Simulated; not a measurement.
# Atoms in In₂CdSe₄

In₂CdSe₄ (space group I4̄, No. 82); a = 6.002 Å and c = 11.794 Å. This is the relaxed structure, by PBE.

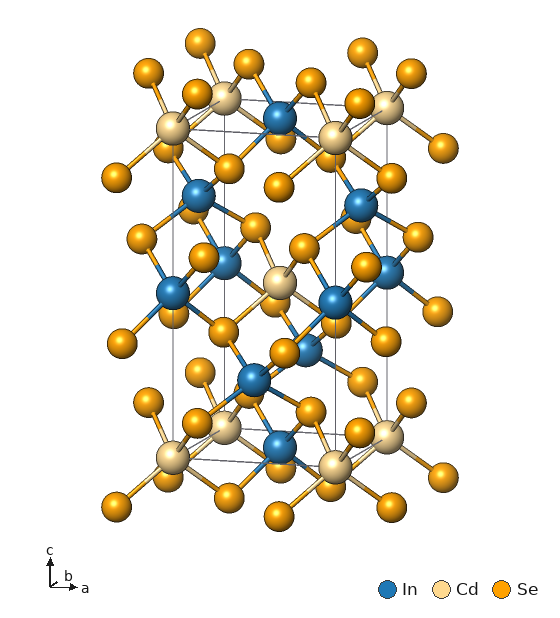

The frame is the conventional cell. Atoms beyond the cell are drawn where they complete the neighbours of those inside.

Each In has four Se neighbours, 2.64 Å away, at the corners of a tetrahedron. Around each Cd lie four Se, at the corners of a tetrahedron, 2.69 Å away. The InSe₄ tetrahedra share corners with one another. No two CdSe₄ tetrahedra have an atom in common. Each Se is bound to one Cd and two In. Taken together, the bonds run through the whole crystal in three dimensions.

With 2 formula units in a cell of 424.8 Å³ the density is 5.14 g/cm³. Whether In₂CdSe₄ takes this structure at room conditions isn't tested here.

Cost of the run (cell relaxation, PBE, CdIn2Se4, 7 atoms, k-mesh 6×6×6, cutoff 420 eV): 2.8 min of wall time on 1 thread of Arm Neoverse V2, shared host.
